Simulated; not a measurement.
# Vibrational spectrum of crystalline RbBr

RbBr, cubic, space group Pm3̄m (No. 221), with a = 3.968 Å. Frequencies computed with LDA by linear response on a 4 × 4 × 4 mesh of wavevectors, at the computed lattice constants. The density of states is smoothed a little.

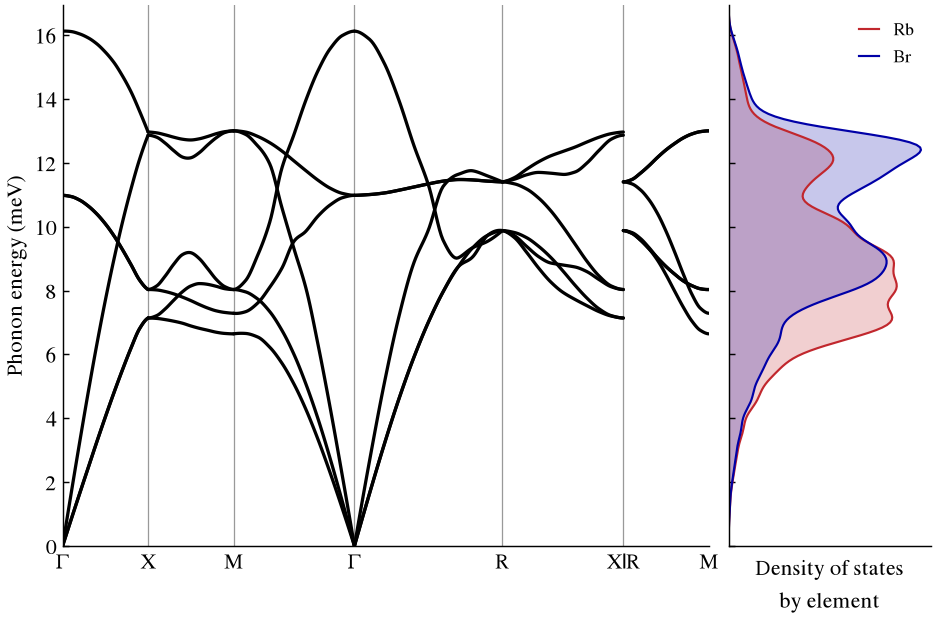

With two atoms in the primitive cell there are six branches, three of them acoustic. Half of the modes lie below 9.3 meV. The slopes of the acoustic branches next to Γ give speeds of sound towards X of 1.6 km/s for the two transverse waves and 3.2 km/s for the longitudinal one. Along Γ–X, for example, the two lowest branches coincide: they are the transverse acoustic pair, which reaches 7.1 meV at X. The LO–TO splitting is included. It puts the highest mode at Γ, approached from X, at 16.1 meV; without it all modes there would lie at 11.0 meV or below.

This is not the usual form of RbBr, which has the space group Fm3̄m.

Measured cost: 91 s on 4 threads of Arm Neoverse V1, shared host (DFPT phonons, LDA, RbBr, 2 atoms, k-mesh 8×8×8, cutoff 420 eV, q-mesh 4×4×4).
